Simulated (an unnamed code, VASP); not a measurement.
# ScCl: VASP beside the unnamed code, part 3 of 3

One calculation is typed for both programs; each brings its own data sets and cutoff. How far apart do they land?

VASP 6.6.1 and the unnamed code.

So far. Step 4 (Differences): The forces differ by 20 meV/Å r.m.s., which is 9.1 % of the r.m.s. force of 0.22 eV/Å (both taken over all components). Step 8 (Comparison): The forces differ by 25 meV/Å r.m.s., which is 8.6 % of the r.m.s. force of 0.29 eV/Å (both taken over all components).

## Step 11: VASP: single point, RPBE

Level of this step: RPBE; plane waves and PAW (Cl, Sc_sv) (VASP).

The same cell, functional, mesh and smearing now go to VASP, with its own data sets and cutoff.

Input file INCAR:

```
SYSTEM = ScCl
PREC = Normal
ENCUT = 350
EDIFF = 1E-06
NELM = 120
ISMEAR = 0
SIGMA = 0.05
LREAL = .FALSE.
ALGO = Normal
GGA = RP
NBANDS = 44
LORBIT = 11
LWAVE = .FALSE.
LCHARG = .FALSE.
KPAR = 4
IDIPOL = 3
LDIPOL = .TRUE.
DIPOL = 0.5 0.5 0.5
LVHAR = .TRUE.
LVACPOTAV = .TRUE.
```

Input file POSCAR:

```
ScCl
1.0
    3.4730000000      0.0000000000      0.0000000000
   -1.7365000000      3.0077062270      0.0000000000
    0.0000000000      0.0000000000     29.7047453333
Cl Sc
4 4
Direct
    0.0000000000      0.0000000000      0.7475150880
    0.0000000000      0.0000000000      0.5522125560
    0.3333333330      0.6666666670      0.4477874440
    0.3333333330      0.6666666670      0.2524849120
    0.6666666670      0.3333333330      0.6921553930
    0.3333333330      0.6666666670      0.6075722510
    0.0000000000      0.0000000000      0.3924277490
    0.6666666670      0.3333333330      0.3078446070
```

Input file KPOINTS:

```
Automatic mesh
0
Gamma
9 9 1
0 0 0
```

The projector-augmented-wave data sets are Cl and Sc_sv (PBE family, release 64).

On the command line:

```
$ mpirun -np 4 vasp_std
```

Numbers of over 12 decimals in the logs are rounded to 6 here.

The log of the run:

```text
[banner, memory and clock lines left out]
running    4 mpi-ranks, on    1 nodes
[...]
[... a notice as in an earlier step ...]

 LDA part: xc-table for (Slater+PW92), standard interpolation
 POSCAR, INCAR and KPOINTS ok, starting setup
[...]
entering main loop
       N       E                     dE             d eps       ncg     rms          rms(c)
DAV:   1     0.104231495765E+04    0.10423E+04   -0.27719E+04  1336   0.109E+03
DAV:   2     0.122524079036E+03   -0.91979E+03   -0.90450E+03  1416   0.540E+02
DAV:   3    -0.315139132587E+02   -0.15404E+03   -0.14971E+03  1816   0.205E+02
DAV:   4    -0.448155005972E+02   -0.13302E+02   -0.13145E+02  1720   0.618E+01
[...]
DAV:  22    -0.411222578143E+02   -0.19081E-04   -0.92525E-07   880   0.460E-03    0.650E-04
DAV:  23    -0.411222658632E+02   -0.80488E-05   -0.45631E-07   808   0.363E-03    0.579E-04
DAV:  24    -0.411222666435E+02   -0.78030E-06   -0.11918E-07   752   0.300E-03
 [... a notice as in an earlier step ...]

   1 F= -.41122267E+02 E0= -.41106275E+02  d E =-.319834E-01
```

Hardware: 4 MPI ranks of AMD EPYC 7R43 (Zen 3), shared host.

Parts of OUTCAR (step 11):

```text
  Total        3.9202344      3.9202344      2.6932270      0.0000000      0.0000000      0.0000000
  in kB       20.2421474     20.2421474     13.9064893      0.0000000      0.0000000      0.0000000
  external PRESSURE =      18.1302613 kB  Pullay stress =       0.0000000 kB

 POSITION                                       TOTAL-FORCE (eV/Angst)
 -----------------------------------------------------------------------------------
      0.00000      0.00000     22.20475        -0.000000     -0.000000      0.105834
      0.00000      0.00000     16.40333         0.000000      0.000000      0.107403
     -0.00000      2.00514     13.30141         0.000000      0.000000     -0.107403
     -0.00000      2.00514      7.50000        -0.000000      0.000000     -0.105834
      1.73650      1.00257     20.56030        -0.000000      0.000000      0.211250
     -0.00000      2.00514     18.04778        -0.000000      0.000000     -0.204986
      0.00000      0.00000     11.65697        -0.000000     -0.000000      0.204986
      1.73650      1.00257      9.14445         0.000000     -0.000000     -0.211250
 -----------------------------------------------------------------------------------
    total drift:                                0.000005     -0.000001      0.000589

  FREE ENERGIE OF THE ION-ELECTRON SYSTEM (eV)
  ---------------------------------------------------
  free  energy   TOTEN  =       -41.1222666435 eV

  energy  without entropy=      -41.0902832782  energy(sigma->0) =      -41.10627496

[... 2 parts as in an earlier step ...]

[... 1 further part left out ...]
[key lines of the parts left out:]
E-fermi :   0.5835
```

## Step 12: Side by side

Both answers:

```csv
quantity,unnamed code,VASP,difference
"work function, lower of the two faces (eV)",4.53,4.51,+0.01
"work function, higher of the two faces (eV)",4.53,4.51,+0.01
```

Forces (eV/Å; atoms numbered as in POSCAR):

```csv
atom,"unnamed code x, y, z","VASP x, y, z"
Cl1,"0.000, 0.000, 0.072","0.000, 0.000, 0.106"
Cl2,"0.000, 0.000, 0.142","0.000, 0.000, 0.107"
Cl3,"0.000, 0.000, -0.142","0.000, 0.000, -0.107"
Cl4,"0.000, 0.000, -0.072","0.000, 0.000, -0.106"
Sc5,"0.000, 0.000, 0.235","0.000, 0.000, 0.211"
Sc6,"0.000, 0.000, -0.229","0.000, 0.000, -0.205"
Sc7,"0.000, 0.000, 0.229","0.000, 0.000, 0.205"
Sc8,"0.000, 0.000, -0.235","0.000, 0.000, -0.211"
```

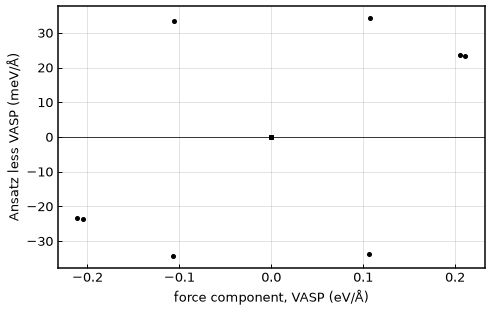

Difference of the force components against their size.

The forces differ by 17 meV/Å r.m.s., which is 17.6 % of the r.m.s. force of 0.10 eV/Å (both taken over all components).

## Step 13: What moves the difference

The difference is large enough to ask for its cause, so further runs change the set-up of one program at a time, as the table lists.

```csv
run,r.m.s. force difference (meV/Å)
as above,17
"cores kept as stored, as VASP does",17
The unnamed code's larger PAW set (cutoff 920 eV),16
norm-conserving potentials (cutoff 1061 eV),26
```

Wall times of the further runs, in the table's order: the unnamed code 3.6 s, the unnamed code 11 s and the unnamed code 17 s, on 4 threads of Intel Xeon Platinum 8488C (Sapphire Rapids), shared host.

## Step 14: Summary of results

```yaml
r_m_s_force_difference_single_point_pbesol: 9.1 % of the r.m.s. force
r_m_s_force_difference_single_point_lda: 8.6 % of the r.m.s. force
r_m_s_force_difference_single_point_rpbe: 17 meV/Å
```

**Reading.** The r.m.s. force difference is 9.1 % of the r.m.s. force (single point, PBEsol), beyond the 3 % picked in this series as the mark of a large difference. For single point, PBEsol: no further run halves the r.m.s. force difference; only the unnamed code's side was varied, and the unnamed code's runs with other potentials lie closer to each other than to VASP, which for this quantity points to VASP's side; this was not tested here. For single point, LDA: no further run halves the r.m.s. force difference; only the unnamed code's side was varied, and the unnamed code's runs with other potentials lie closer to each other than to VASP, which for this quantity points to VASP's side; this was not tested here. For single point, RPBE: no further run halves the r.m.s. force difference; only the unnamed code's side was varied. 3 further runs on this material are not shown. How closely two codes agree says nothing of how well the functional describes the real material.

[Lines on the potential files, build, host, timing and source positions are cut from VASP's logs without a mark.]

[Logs are printed without paths, hosts, clocks, repeated set-up lines and the standing remarks that a program may print on its own settings, such as how far it seeks lower states.]

[Hosts, paths, dates, database ids (printed as entryN), source tags and the programs' standing remarks are cut or masked in the printed files.]
